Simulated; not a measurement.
## H_F (0) in a 54-atom cell of KF (Fm-3m)

One charge state (0) of a hydrogen on a lattice site in KF (Fm-3m), run in a cell of 54 host atoms with 1 F taken out and 1 H put in.

Program: an electronic-structure code. Level of theory: plane-wave PAW DFT, PBEsol; relaxation and single points of a defect supercell. Results are calculated unless marked as measured.

## 1. The structure

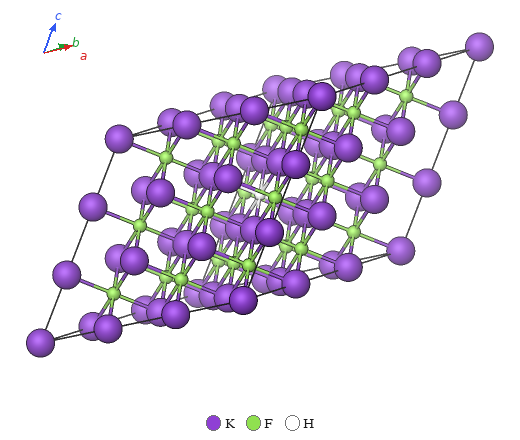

The cell as given, from a free direction (potassium purple, fluorine green, hydrogen white). Bonds to atoms that aren't drawn are left out. Some periodic images of atoms are drawn too.

The cell holds 54 atoms: 27 K, 26 F and 1 H. Cell: a = 11.262 Å, b = 11.262 Å, c = 11.262 Å, α = 60.0°, β = 60.0°, γ = 60.0°. It derives from KF (space group Fm-3m). Nearest the centre at fractional (0.500, 0.500, 0.500): H28 at 0.00 Å, K29 at 2.65 Å, K35 at 2.65 Å, K51 at 2.65 Å, K47 at 2.65 Å, K45 at 2.65 Å, K33 at 2.65 Å, F12 at 3.75 Å.

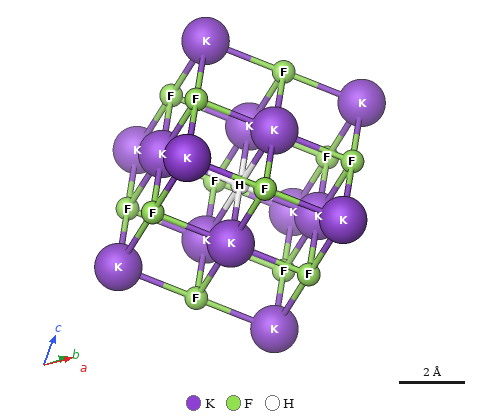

The atoms within 5 Å of the centre.

Structure file:

```xyz
54
Lattice="0.0000 7.9632 7.9632 7.9632 0.0000 7.9632 7.9632 7.9632 0.0000" Properties=species:S:1:pos:R:3 pbc="T T T"
K     0.0000    0.0000    0.0000
F     2.6544    2.6544    2.6544
K     2.6544    2.6544    0.0000
F     5.3088    5.3088    2.6544
K     5.3088    5.3088    0.0000
F     7.9632    7.9632    2.6544
K     2.6544    0.0000    2.6544
F     5.3088    2.6544    5.3088
K     5.3088    2.6544    2.6544
F     7.9632    5.3088    5.3088
K     7.9632    5.3088    2.6544
F    10.6177    7.9632    5.3088
K     5.3088    0.0000    5.3088
F     7.9632    2.6544    7.9632
K     7.9632    2.6544    5.3088
F    10.6177    5.3088    7.9632
K    10.6177    5.3088    5.3088
F    13.2721    7.9632    7.9632
K     0.0000    2.6544    2.6544
F     2.6544    5.3088    5.3088
K     2.6544    5.3088    2.6544
F     5.3088    7.9632    5.3088
K     5.3088    7.9632    2.6544
F     7.9632   10.6177    5.3088
K     2.6544    2.6544    5.3088
F     5.3088    5.3088    7.9632
K     5.3088    5.3088    5.3088
H     7.9632    7.9632    7.9632
K     7.9632    7.9632    5.3088
F    10.6177   10.6177    7.9632
K     5.3088    2.6544    7.9632
F     7.9632    5.3088   10.6177
K     7.9632    5.3088    7.9632
F    10.6177    7.9632   10.6177
K    10.6177    7.9632    7.9632
F    13.2721   10.6177   10.6177
K     0.0000    5.3088    5.3088
F     2.6544    7.9632    7.9632
K     2.6544    7.9632    5.3088
F     5.3088   10.6177    7.9632
K     5.3088   10.6177    5.3088
F     7.9632   13.2721    7.9632
K     2.6544    5.3088    7.9632
F     5.3088    7.9632   10.6177
K     5.3088    7.9632    7.9632
F     7.9632   10.6177   10.6177
K     7.9632   10.6177    7.9632
F    10.6177   13.2721   10.6177
K     5.3088    5.3088   10.6177
F     7.9632    7.9632   13.2721
K     7.9632    7.9632   10.6177
F    10.6177   10.6177   13.2721
K    10.6177   10.6177   10.6177
F    13.2721   13.2721   13.2721
```

Screening for the image-charge correction: ε∞ = 2.02, ε0 = 6.21, from a response run on this crystal (DFPT, PBEsol) at that run's own cell.

The cell's shortest repeat is 11.3 Å.

## 2. Geometry, PBEsol

Random displacements of about 0.05 Å break the site symmetry at the start, so that the relaxation can reach a distorted minimum if there is one. Forces are taken at one point at (¼, ¼, ¼).

File q0.relax/input.yaml:

```yaml
crystal:
  lattice:
    - [0.0, 2.6544134, 2.6544134]
    - [2.6544134, 0.0, 2.6544134]
    - [2.6544134, 2.6544134, 0.0]
  atoms:
    - { symbol: K, position: [0.0, 0.0, 0.0] }
    - { symbol: F, position: [0.5, 0.5, 0.5] }
  supercell: [3, 3, 3]
  defects: [{ substitution: { at: 27, symbol: H } }]
basis:
  ecutwfc: 420
  xc_grid: 2
hamiltonian:
  xc: pbesol
  pseudopotentials: { kind: paw, paw: { folder: soft_1 }, xc_functional: pbe }
kpoints:
  mp_grid: { grid: [1, 1, 1], shift: [0.25, 0.25, 0.25] }
scf:
  occupations: { method: fixed }
  max_iter: 100
output:
  forces: true
  charged_corrections: { epsilon: 2.02, static_epsilon: 6.21 }
relax:
  f_tol: 0.02
  max_steps: 80
  random_displacement: { amplitude: 0.05, seed: 1191 }
checkpoint:
  write: "../q0.relax.run"
  compress: false
  write_wavefunctions: true
  write_every: 100000
```

On the command line:

```
> dft run input.yaml --threads 4 --pin off --max-ram 7536MiB --backend cpu --events-out ev --progress --plain --runs-dir out
```

Numbers of over 12 decimals in the logs are rounded to 6 here.

Output:

```text
[... repeated set-up lines and file paths are left out, and long positions are rounded to six places ...]
Engine: dft, x86_64-unknown-linux-gnu
Pseudopotentials: kind: paw
Pseudopotential: K, paw, valence charge 9, recommended cutoff 420 eV (normal), soft_1/K.paw
Pseudopotential: F, paw, valence charge 7, recommended cutoff 420 eV (normal), soft_1/F.paw
Pseudopotential: H, paw, valence charge 1, recommended cutoff 420 eV (normal), soft_1/H.paw
Functional definition: PBEsol
  exchange = pbesol_x
  correlation = pbesol_c
Crystal: 54 atoms, lattice volume = 1009.949 Å³
Basis set: ecut = 420 eV, 19795 PW (Γ), exchange–correlation on 160×160×160 points (8 copies of the dense FFT grid, shifted against one another)
Bands: 267, of which v1, the nominal top of the filled ones, is band 213 counted from 1 (212 counted from 0)
Symmetry: 1 space group operations
k-points: 1
Non-local potential: K, projectors of the file, l = 0: 3, l = 1: 2, l = 2: 2
Non-local potential: F, projectors of the file, l = 0: 2, l = 1: 2, l = 2: 1
Non-local potential: H, projectors of the file, l = 0: 2, l = 1: 1
PAW form: soft (Blöchl's): semilocal exchange-correlation on the pseudo side does not see the compensation charge
PAW frozen core: K, regenerated for the run's functional, and the local potential with it (the file was generated under x = pbe(κ = 0.804, μ = 0.219515), c = pbe(β = 0.066725))
PAW frozen core: F, regenerated for the run's functional, and the local potential with it (the file was generated under x = pbe(κ = 0.804, μ = 0.219515), c = pbe(β = 0.066725))
PAW one-centre angular grid: K, 110 points (default); XC on 64 Gauss nodes
PAW one-centre angular grid: F, 110 points (default); XC on 64 Gauss nodes
PAW one-centre angular grid: H, 110 points (default); XC on 64 Gauss nodes
Initial density: superposition of atomic densities (chi_scale 0.1, normalization cell, long waves kept (reshape's long-wave potential 0.45 eV rms))
Initial wavefunctions: pseudopotential atomic-orbital guess
Functional: x = pbesol(κ = 0.804, μ = 0.123457), c = pbesol(β = 0.046)
SCF iter   1: F=—  HF=-61927.032980 eV  |F-HF|=—  |Δ(HF+E_count)|=         —  Δρ=2.21e-1  dr2=4.44e2  ethr=3.10e-3  ⟨swp⟩=5.0  Hψ=768  notcnv=0  defer=51
preconditioner: auto → Resta (q_TF=auto, 2.363 Å⁻¹)  ε∞=3.3  [insulator: Δε(μ)=1.460 eV  Ē_g=15.009 eV  n_scr=228 (ndim 8)  ℏωp=22.5 eV  f_vac=0.000  ε∞_Penn≈3.3]
SCF iter   2: F=—  HF=-61846.896344 eV  |F-HF|=—  |Δ(HF+E_count)|=    8.01e1  Δρ=1.14e-1  dr2=7.13e1  ethr=3.10e-3  ⟨swp⟩=4.0  Hψ=587  notcnv=0  defer=50
SCF iter   3: F=—  HF=-61829.393208 eV  |F-HF|=—  |Δ(HF+E_count)|=    1.75e1  Δρ=2.67e-2  dr2=6.50e0  ethr=3.10e-3  ⟨swp⟩=2.0  Hψ=474  notcnv=0  defer=50
SCF iter   4: F=—  HF=-61828.742864 eV  |F-HF|=—  |Δ(HF+E_count)|=   6.50e-1  Δρ=9.57e-3  dr2=9.61e-1  ethr=1.53e-3  ⟨swp⟩=2.0  Hψ=474  notcnv=0  defer=50
SCF iter   5: F=—  HF=-61828.704482 eV  |F-HF|=—  |Δ(HF+E_count)|=   3.84e-2  Δρ=1.65e-3  dr2=2.68e-2  ethr=2.26e-4  ⟨swp⟩=4.0  Hψ=369  notcnv=0  defer=52
SCF iter   6: F=—  HF=-61828.724498 eV  |F-HF|=—  |Δ(HF+E_count)|=   2.00e-2  Δρ=1.29e-3  dr2=1.07e-2  ethr=6.29e-6  ⟨swp⟩=4.0  Hψ=475  notcnv=0  defer=52
SCF iter   7: F=—  HF=-61828.723676 eV  |F-HF|=—  |Δ(HF+E_count)|=   8.22e-4  Δρ=4.97e-4  dr2=1.82e-3  ethr=2.51e-6  ⟨swp⟩=2.0  Hψ=404  notcnv=0  defer=52
SCF iter   8: F=—  HF=-61828.725368 eV  |F-HF|=—  |Δ(HF+E_count)|=   1.69e-3  Δρ=1.28e-4  dr2=1.73e-4  ethr=4.28e-7  ⟨swp⟩=2.0  Hψ=403  notcnv=0  defer=52
SCF iter   9: F=—  HF=-61828.725419 eV  |F-HF|=—  |Δ(HF+E_count)|=   5.15e-5  Δρ=3.04e-5  dr2=1.08e-5  ethr=4.06e-8  ⟨swp⟩=2.0  Hψ=401  notcnv=0  defer=52
SCF iter  10: F=-61828.725419 eV  HF=-61828.725421 eV  |F-HF|=1.50e-6  |Δ(HF+E_count)|=   1.61e-6  Δρ=1.79e-5  dr2=1.94e-6  ethr=2.35e-9  ⟨swp⟩=3.0  Hψ=669  notcnv=0
SCF 1 converged in 10 iterations: F = -61828.725419 eV  dr2 = 1.94e-6
  greatest PAW one-centre occupation: 0.987 electrons in one spin orbital (limit 2), on the K atom at site 28 (counted from 0), in its partial waves of l = 0
relax step   1: F+E_penalty+E_count = -61828.72541943 eV  Δ(F+E_penalty+E_count) = +0.000e0 eV  max|allowed force component| = 2.589e-1 eV/Å  Δτ_max = 0.0000 Å  (10 SCF iters, dr2 threshold 1.00e-5 eV, accepted)
[... the SCF cycles and remarks between the steps are left out from here to the last step ...]
relax step   2: F+E_penalty+E_count = -61828.74305039 eV  Δ(F+E_penalty+E_count) = -1.763e-2 eV  max|allowed force component| = 3.471e-1 eV/Å  Δτ_max = 0.1923 Å  (8 SCF iters, dr2 threshold 4.19e-6 eV, accepted)
relax step   3: F+E_penalty+E_count = -61828.92519096 eV  Δ(F+E_penalty+E_count) = -1.821e-1 eV  max|allowed force component| = 1.397e-2 eV/Å  Δτ_max = 0.1117 Å  (6 SCF iters, dr2 threshold 7.53e-6 eV, accepted)
iter 1 solved again at ethr=9.65e-10 eV; its pass at ethr=3.10e-3 eV (dr2=4.11e-6 eV) is discarded
SCF iter   1: F=—  HF=-61828.925174 eV  |F-HF|=—  |Δ(HF+E_count)|=         —  Δρ=2.34e-5  dr2=4.11e-6  ethr=9.65e-10  ⟨swp⟩=1.0  Hψ=710  notcnv=0  defer=52
SCF iter   2: F=—  HF=-61828.925189 eV  |F-HF|=—  |Δ(HF+E_count)|=   1.51e-5  Δρ=1.24e-5  dr2=1.58e-6  ethr=9.65e-10  ⟨swp⟩=2.0  Hψ=296  notcnv=0  defer=52
SCF iter   3: F=—  HF=-61828.925192 eV  |F-HF|=—  |Δ(HF+E_count)|=   2.80e-6  Δρ=9.94e-6  dr2=7.35e-7  ethr=3.70e-10  ⟨swp⟩=2.0  Hψ=377  notcnv=0  defer=52
SCF iter   4: F=-61828.925192 eV  HF=-61828.925192 eV  |F-HF|=1.61e-8  |Δ(HF+E_count)|=   3.10e-7  Δρ=1.53e-6  dr2=1.77e-8  ethr=2.35e-11  ⟨swp⟩=2.0  Hψ=887  notcnv=0
SCF 4 converged in 4 iterations: F = -61828.925192 eV  dr2 = 1.77e-8
relax step   4: F+E_penalty+E_count = -61828.92519218 eV  Δ(F+E_penalty+E_count) = -1.222e-6 eV  max|allowed force component| = 1.373e-2 eV/Å  Δτ_max = 0.0000 Å  (4 SCF iters, accepted)
NSCF: frozen V_eff on 1 k-points
the search or the solves at the SCF's close seem to have found levels that the self-consistency loop had missed (the run counts 2). By its estimate they hold under 1e-12 electrons; where the run keeps them, the occupations were computed again with them
SCF converged after 4 iterations
Free energy (F): -61828.925192 eV
Harris-Foulkes:  -61828.925192 eV  (|F-HF|=1.61e-8)
Internal energy: -61828.925192 eV  (E = F + TS)
E sigma→0 (E₀):  -61828.925192 eV
Fermi energy:    3.772010 eV
--- Per-component energies (eV) ---
  E_band       = -3318.986678
  E_kinetic    = 12051.064754
  E_local      = -29638.694823  (includes V_loc(G=0)·N_el)
  E_nonlocal   = 2637.474006
  E_hartree    = 10673.682628
  E_xc         = -5623.179369
  E_vxc        = -7030.067611  (∫ρ·V_xc dr)
  E_paw        = -25718.743527  (= ΣΔE_a)
  E_vpaw       = -2686.146057  (= ΣTr[D̂ρ^β])
  E_aug_tail   = 0.017113  (compensation charges beyond the density's cutoff)
  E_ewald      = -26214.562385
  E_core_change = 4.016412  (= ΣΔE_core)
  E_smearing   = -0.000000  (= −TS)
  E_closure    = -0.000000  (closes the sum)
  Σ components = -61828.925192   (vs F -61828.925192, Δ=0.00e0)
--- Forces (eV/Å), atoms counted from 1 ---
  atom   1  K      0.00613770     0.00404218     0.00562581
  atom   2  F     -0.00129253    -0.00061958    -0.00636323
  [... 9 atoms left out ...]
  atom  12  F      0.00081490    -0.00360432    -0.00109985
  [... 15 atoms left out ...]
  atom  28  H      0.00918748    -0.00271661    -0.00189625
  atom  29  K     -0.00161910    -0.00426820     0.00674724
  atom  30  F      0.00344037     0.00646659     0.00456610
  [... 1 atom left out ...]
  atom  32  F      0.00026619    -0.00016272    -0.00325760
  atom  33  K     -0.00740899    -0.00535245    -0.00426660
  [... 1 atom left out ...]
  atom  35  K     -0.00962589     0.00264730     0.00535099
  [... 9 atoms left out ...]
  atom  45  K     -0.00671878     0.00415816     0.00011333
  [... 1 atom left out ...]
  atom  47  K      0.00005183    -0.00095701     0.00576031
  [... 3 atoms left out ...]
  atom  51  K      0.00787955    -0.00647478     0.00043632
  [... 3 atoms left out ...]
  max |Σ_I F_I| component: 3.24e-5 eV/Å
--- Band table (eV) ---
  k-point 0: bands = ["-24.4684", "-24.4233", "-24.4042", "-24.4028", [... 259 left out ...] "11.9350", "11.9361", "11.9757", "12.0029"]
--- Relaxed structure (4 steps of the walk, 4 accepted, 0 SCFs on fresh bases) ---
  F+E_penalty+E_count = -61828.92519218 eV   max|allowed force component| = 1.373e-2 eV/Å
  atoms:
    - { symbol: K, position: [0.000307, -0.000404, 1.3810341348547428e-5] }
    - { symbol: F, position: [0.167047, 0.166934, 0.166114] }
    [... 9 atoms left out ...]
    - { symbol: F, position: [0.166312, 0.500050, 0.833680] }
    [... 15 atoms left out ...]
    - { symbol: H, position: [0.500846, 0.499441, 0.499596] }
    - { symbol: K, position: [0.330691, 0.330453, 0.669398] }
    - { symbol: F, position: [0.500113, 0.499996, 0.833357] }
    [... 1 atom left out ...]
    - { symbol: F, position: [0.500635, 0.833812, 0.165701] }
    - { symbol: K, position: [0.331247, 0.669247, 0.330672] }
    [... 1 atom left out ...]
    - { symbol: K, position: [0.330697, 0.669501, 0.669165] }
    [... 9 atoms left out ...]
    - { symbol: K, position: [0.669416, 0.330867, 0.330414] }
    [... 1 atom left out ...]
    - { symbol: K, position: [0.669588, 0.330361, 0.669360] }
    [... 3 atoms left out ...]
    - { symbol: K, position: [0.669923, 0.668966, 0.330544] }
    [... 3 atoms left out ...]
```

Run time: 50 s. Hardware: 4 threads of Intel Xeon Platinum 8259CL at 2.50GHz (Skylake/Cascade Lake), shared host; peak memory 1.8 GiB; 3.1 min of CPU time.

Relaxation path:

```tsv
step	energy less that of the first step (eV)	largest force component (eV/Å)
1	0.0000	0.2589
2	-0.0176	0.3471
3	-0.1998	0.0140
4	-0.1998	0.0137
```

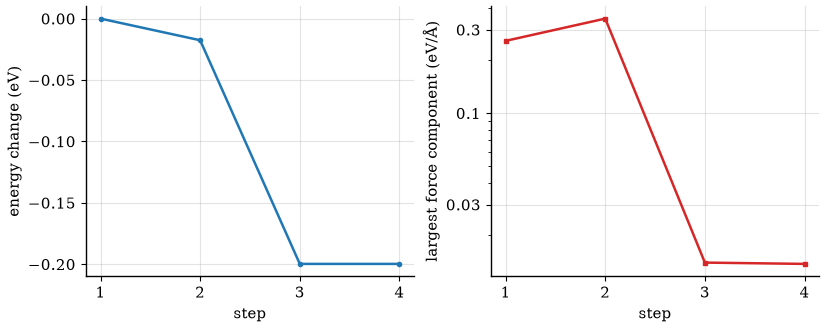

Energy and largest force along the relaxation.

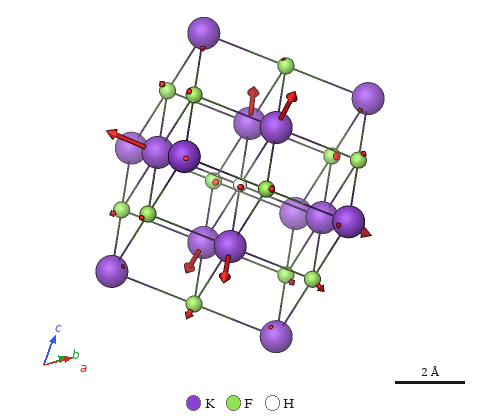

Displacements in the relaxation from the typed sites near the centre, exaggerated, the mean shift taken out; the longest in the cell stands for 0.05 Å.

The atoms that moved most (Å, from the sites as typed, ahead of the random displacement, the mean shift of all atoms taken out):

```tsv
atom	dx	dy	dz	length
K29	0.001	0.000	-0.046	0.046
K35	0.045	-0.002	-0.001	0.045
K47	0.000	0.044	-0.003	0.044
K51	-0.002	0.003	0.042	0.042
K45	-0.041	-0.002	0.000	0.041
K33	0.002	-0.038	0.002	0.038
F42	-0.001	0.016	0.000	0.016
F6	0.002	0.001	-0.014	0.015
```

The largest force component ends at 0.0137 eV/Å, within the tolerance of 0.02 eV/Å. The energy fell by 0.20 eV, counted from the randomly displaced start.

Neighbours of H28 at the end:

```tsv
atom	distance (Å)
K45	2.690
K47	2.696
K33	2.696
K51	2.696
K29	2.701
K35	2.705
F40	3.754
F22	3.755
F46	3.756
F24	3.757
F30	3.758
F44	3.761
F32	3.763
F10	3.763
F26	3.763
F12	3.765
```

[end of part 1 of 2]

[Logs are printed without paths, hosts, clocks, repeated set-up lines and the standing remarks that a program may print on its own settings, such as how far it seeks lower states.]

[Hosts, paths, dates, database ids (printed as entryN), source tags and the programs' standing remarks are cut or masked in the printed files.]

[A defect's name tells the site on which it was built; relaxed atoms can leave that site.]

[For some hosts the program warned that the k-mesh of the response run may be too coarse for force constants and the static dielectric constant; such warnings are not shown here.]
